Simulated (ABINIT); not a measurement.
# Phonon dispersion of Hf

Hafnium (Hf, space group P6₃/mmc, No. 194), with a = 3.204 Å and c = 5.073 Å. Frequencies computed with PBE in ABINIT from force constants that density-functional perturbation theory gave on 3 × 3 × 2 wavevectors, at the computed lattice constants.

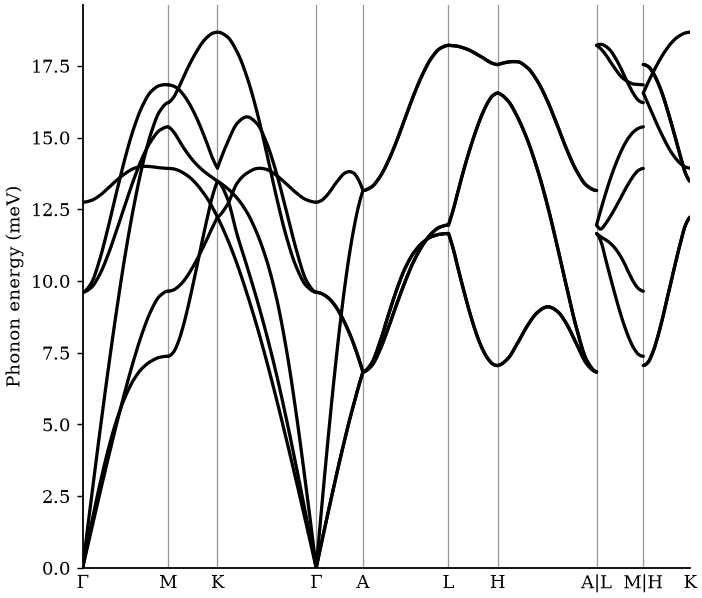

**How many atoms does the primitive cell hold, judging by the number of branches?** Two: there are 6 branches, three for each atom.

**What do the slopes of the acoustic branches at Γ tell?** Next to Γ, towards M, the slopes of the three acoustic branches are 1.7, 2.0 and 3.2 km/s; these are the speeds of sound in that direction.

**What is the highest frequency on the path, in meV and in cm⁻¹?** 18.7 meV, which is 151 cm⁻¹.

**Which of the acoustic branches coincide along a line from Γ?** Along Γ–A, for example, the two lowest branches coincide: they are the transverse acoustic pair, which reaches 6.8 meV at A.

Wall times in the study that this comes from, which may hold more runs than are used here (ABINIT, PBE, Hf, 2 atoms, k-mesh 15×15×8, cutoff 25 Ha), on shared hosts:

| run | q-mesh | hardware | wall time |
| --- | --- | --- | --- |
| single point | – | 16 MPI ranks of Arm Neoverse V1 | 14 s |
| phonons by linear response | 3×3×2 | 16 MPI ranks of Arm Neoverse V1 | 28 min |
| phonon dispersion | 3×3×2 | 1 thread of Arm Neoverse V1 | 0.53 s |

Each time is that of one step. Some steps read the files of earlier runs, which need not all be listed here.
